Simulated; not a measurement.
# Run report: Si₆N, single-point calculation (part 1 of 3)

The run: single-point calculation of Si₆N (slab, 7 atoms in the cell). Method and program: DFT, PBEsol, plane waves, PAW, spin-polarised.

The structure derives from a Materials Project entry. Figures and captions count atoms from 1; the log counts them from 0 in places.

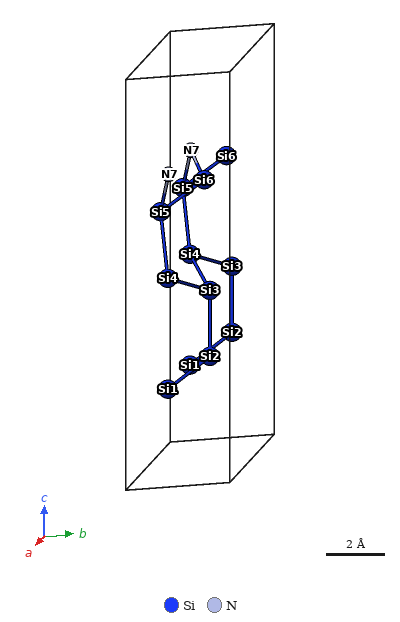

Figure 1. The structure (ball-and-stick view of the 2 × 1 repeat of the cell, with the vacuum cut short, seen slightly off an axis; atoms are numbered from 1 in the order of the input). An atom can appear more than once, as a periodic image.

**The input**
```yaml
crystal:
  lattice:
    - [3.8248883485, 0.0, 0.0]
    - [-1.9124441742, 3.3124504764, 0.0]
    - [0.0, 0.0, 26.121131736]
  atoms:
    - { symbol: Si, position: [0.6666666667, 0.3333333334, 0.3254070339] }
    - { symbol: Si, position: [0.3333333333, 0.6666666667, 0.355912253] }
    - { symbol: Si, position: [0.3333333333, 0.6666666667, 0.44646421] }
    - { symbol: Si, position: [0.6663707136, 0.3331853568, 0.477482862] }
    - { symbol: Si, position: [0.425249381, 0.2126246905, 0.5623396919] }
    - { symbol: Si, position: [0.1441234531, 0.5720617265, 0.5931053225] }
    - { symbol: "N", position: [-0.3081909637, 0.3459045181, 0.6210428315], spin: 3.0 }
basis:
  ecutwfc: 420
kpoints:
  mp_grid: { grid: [9, 9, 1] }
hamiltonian:
  xc: pbesol
scf:
  occupations: { method: gaussian, width: 0.05 }
  mixing: { algorithm: anderson, beta: 0.1, ndim: 16 }
output:
  forces: true
  eigenvalues: true
magnetization:
  spin_polarized: true
efield:
  axis: 3
  dipole_correction: true
  ramp_width: 0.04
```

Run on 2 threads of Intel Xeon @ 2.50GHz (Skylake/Cascade Lake), 189 GiB of memory available, shared host.

Launched with:
```bash
dft run input.yaml --threads 2 --pin off --max-ram 5120MiB --backend cpu --events-out ev --progress --plain --runs-dir out
```

**What the program printed**
```
Engine: dft, x86_64-unknown-linux-gnu
Pseudopotentials: kind: paw
Pseudopotential: Si, paw, valence charge 4, recommended cutoff 420 eV (normal), Si.paw
Pseudopotential: N, paw, valence charge 5, recommended cutoff 420 eV (normal), N.paw
Functional definition: PBEsol
  exchange = pbesol_x
  correlation = pbesol_c
Crystal: 7 atoms, lattice volume = 330.948 Å³
Basis set: ecut = 420 eV, 6459 PW (Γ), exchange–correlation on 54×54×360 points (8 copies of the dense FFT grid, shifted against one another)
Bands: 23, of which v1, the nominal top of the filled ones, is band 15 counted from 1 (14 counted from 0)
Symmetry: 2 space group operations
k-points: 25 of 81 (time reversal used)
Non-local potential: Si, projectors of the file, l = 0: 2, l = 1: 2, l = 2: 2
Non-local potential: N, projectors of the file, l = 0: 2, l = 1: 2, l = 2: 1
PAW form: soft (Blöchl's): semilocal exchange-correlation on the pseudo side does not see the compensation charge
PAW frozen core: Si, regenerated for the run's functional, and the local potential with it (the file was generated under x = pbe(κ = 0.804, μ = 0.2195149727645171), c = pbe(β = 0.06672455060314922))
PAW frozen core: N, regenerated for the run's functional, and the local potential with it (the file was generated under x = pbe(κ = 0.804, μ = 0.2195149727645171), c = pbe(β = 0.06672455060314922))
PAW one-centre angular grid: Si, 110 points (default); XC on 64 Gauss nodes
PAW one-centre angular grid: N, 110 points (default); XC on 64 Gauss nodes
Initial density: superposition of atomic densities (neutral atoms: chi_scale 0, normalization atom)
Starting moments: Σ|m| = 3 μB on 1 of 7 sites
Initial wavefunctions: pseudopotential atomic-orbital guess
Functional: x = pbesol(κ = 0.804, μ = 0.12345679012345678), c = pbesol(β = 0.046)
```

The run behind this (7 atoms in its input) took 94 s (wall time) on 2 threads of Intel Xeon at 2.5 GHz (Skylake/Cascade Lake). The machine was shared, so the time is rough. The program was a development build.
